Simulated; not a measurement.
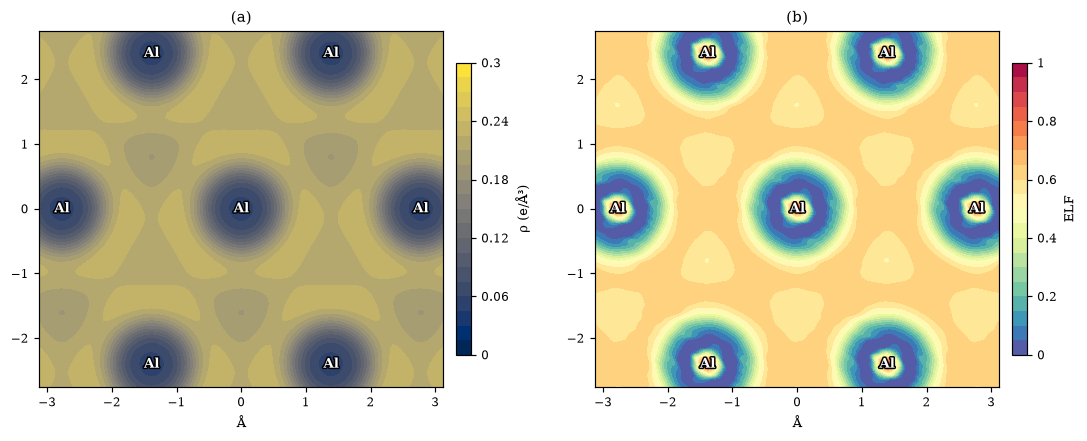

Figure 1: Al. (a) valence electron density; (b) ELF on the (001) plane of the conventional cell.

Space group P3m1; a point of a scan over the structure, not its minimum; a structure from a database of computed crystals, not necessarily the ambient phase; changed on purpose from its base cell (atom 2 (Al) moved by +0.000 A along [1 2 0] and -0.276 A along [0 0 1]); not relaxed (largest force 1.8 eV/Å); PAW files of the earlier set (soft_1).

Computed with an electronic-structure code, DFT LDA+D3(BJ), scalar-relativistic, plane waves, PAW.

In a PAW calculation such maps are meaningful between the atoms, not at the nuclei.

```
Al
1.0
     2.77493    0.00000    0.00000
    -1.38747    2.40316    0.00000
     0.00000    0.00000    9.10658
Al
4
Direct
  0.00000 0.00000 0.00000
  0.33333 0.66667 0.21969
  0.00000 0.00000 0.50000
  0.66667 0.33333 0.75000
```

**What does the map show?**

The section cuts through Al sites. Al–Al (2.77 Å): ρ at the midpoint is about 0.22 e/Å³; the ELF peaks at about 0.65 between the atoms. Between the atoms the lowest density in this plane is 0.19 e/Å³.

Cost: the LDA+D3(BJ) single point behind this (4 atoms in its input) took 5.9 s of wall time on 4 threads of Arm Neoverse V1, with a peak memory of 0.45 GiB. Command: `dft run input.yaml --threads 4 --pin off --max-ram 8192MiB --backend cpu --events-out ev --progress --plain --runs-dir out`. The host was shared, and the program was a development build.
